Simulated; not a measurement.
## Single-point calculation, with input and output: CHF₃Mo

The run: single-point calculation of CHF₃Mo (Mo(CH)F3), multiplicity 5. Method and program: UKS BHLYP-d3bj/STO-3G.

Some settings of this run were made unusual or wrong on purpose. The geometry comes from this level: PBE-D4/def2-SVP.

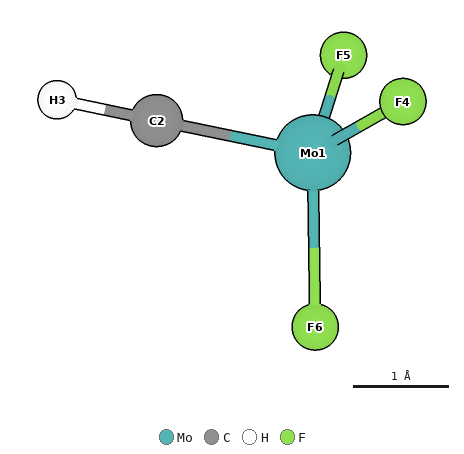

Figure 1. The structure as given in the input (ball-and-stick view, seen at a tilt; atoms are numbered from 1 in the order of the input). Sticks mark near contacts.

**Input file**
```yaml
crystal:
  periodic: [false, false, false]
  atoms:
    - {symbol: Mo, position_ang: [-0.009282, -0.006144, -0.530295]}
    - {symbol: C, position_ang: [0.018008, 0.014084, 1.192554]}
    - {symbol: H, position_ang: [0.041062, 0.027875, 2.293196]}
    - {symbol: F, position_ang: [1.784774, -0.006871, -1.014721]}
    - {symbol: F, position_ang: [-0.922666, 1.546238, -0.988823]}
    - {symbol: F, position_ang: [-0.911895, -1.575182, -0.951911]}
basis:
  gaussian: {orbitals: STO-3G}
magnetization: {spin_polarized: true, initial_magnetization: 4}
hamiltonian: {xc: {name: BHLYP}, dispersion: d3bj}
accuracy: high
scf: {omitted_lower_state_checks: [starts]}
```

Launch command:
```bash
dft run in.yaml --threads 4 --pin off --events-out ev --progress --plain --max-ram 3916MiB
```

**The program's output**
```
Functional definition: BHLYP
  name "BHLYP"
  cite "Becke, J. Chem. Phys. 98, 1372 (1993) doi:10.1063/1.464304"
  cite "Becke, Phys. Rev. A 38, 3098 (1988) doi:10.1103/PhysRevA.38.3098"
  cite "Lee, Yang & Parr, Phys. Rev. B 37, 785 (1988) doi:10.1103/PhysRevB.37.785"
  parameter a = 0.5
  exchange = (1 - a)*b88_x + a*exact_x
  correlation = lyp_c
these checks for a lower state are left out or cut short: starts
1033 factors; integrals over basis functions are off by at most 4.3e-9 eV
mean field evaluation 1: about -116219.1956 eV, gradient 1.8e1 eV
mean field evaluation 2: about -116213.2479 eV, gradient 4.0e1 eV
mean field evaluation 4: about -116222.2000 eV, gradient 1.2e0 eV
mean field evaluation 8: about -116222.3288 eV, gradient 1.9e-1 eV
mean field evaluation 16: about -116222.3301 eV, gradient 1.7e-4 eV
mean field -116222.33009046 eV, -4271.0918524997 hartree, gradient 9.1e-8 eV, S^2 6.017109; 0 other end points of the search recorded, 0 dependent functions left out
reference -116222.33010981 eV, -4271.0918532107 hartree; 40, 36 occupied and 8, 12 virtual orbitals, 1033 factors
Total energy: -116222.52259739 eV, -4271.0989269989 hartree
Checks for a lower state left out: starts
```

**What the run reported**

| quantity | value |
| --- | --- |
| outcome | converged |
| total energy | −116222.5226 eV |
| mean-field energy | −116222.3301 eV |
| dispersion energy | −0.1925 eV |
| ⟨S²⟩ | 6.017 |
| SCF solution under orbital rotations | stable |
| hardware | 4 threads of Arm Neoverse V2, 95 GiB of memory available, shared host |
| wall time | 2.8 s (CPU time 10 s) |
| peak memory | 0.3 GiB |

**What went wrong**

The input was spoiled on purpose: spin. The run converged all the same; its numbers are those of the faulty input and shouldn't be used.
